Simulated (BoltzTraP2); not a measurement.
# BP: Seebeck coefficient across the gap

BP (space group F4̄3m, No. 216), with a = 4.538 Å. Bands from the unnamed code with r²SCAN, interpolated and summed by BoltzTraP2 with a constant relaxation time.

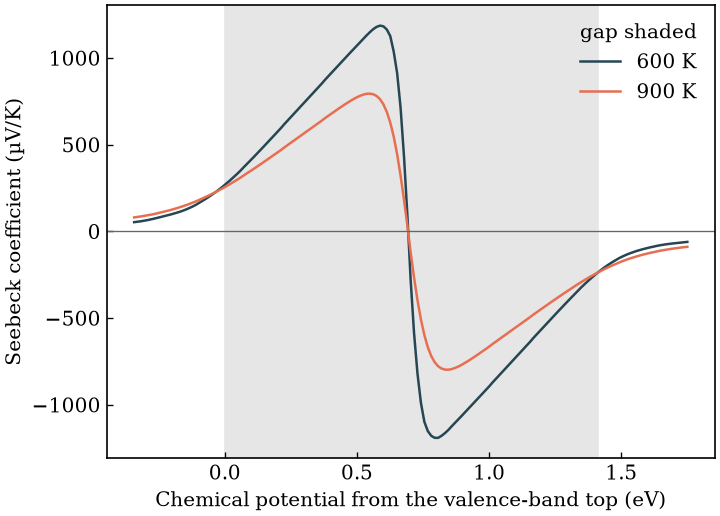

At 600 K S reaches 1187 µV/K on the hole side of the gap and −1191 µV/K on the electron side. It passes through zero at 0.69 eV, where the parts of holes and electrons cancel, close to the middle of the gap. The rule of Goldsmid and Sharp, E_g ≈ 2e|S|T at the largest |S|, gives 1.43 eV; the gap of these bands is 1.41 eV. r²SCAN tends to make gaps too small, and the peaks with them.

Unless a measurement is named, the values are calculated.

Wall times in the study that this comes from, which may hold more runs than are used here (r2SCAN, BP, 2 atoms), all on 4 threads of Arm Neoverse V2, shared host:

| program | run | k-mesh | cutoff | dense mesh | wall time |
| --- | --- | --- | --- | --- | --- |
| unnamed code | SCF | 10×10×10 | 500 eV | – | 0.86 s |
| unnamed code | SCF, dense-mesh levels and bands, from a saved state | 10×10×10 | 500 eV | 18×18×18 | 2.3 s |
| BoltzTraP2 | BoltzTraP2 interpolation and integration | – | – | 18×18×18 | 4.8 s |
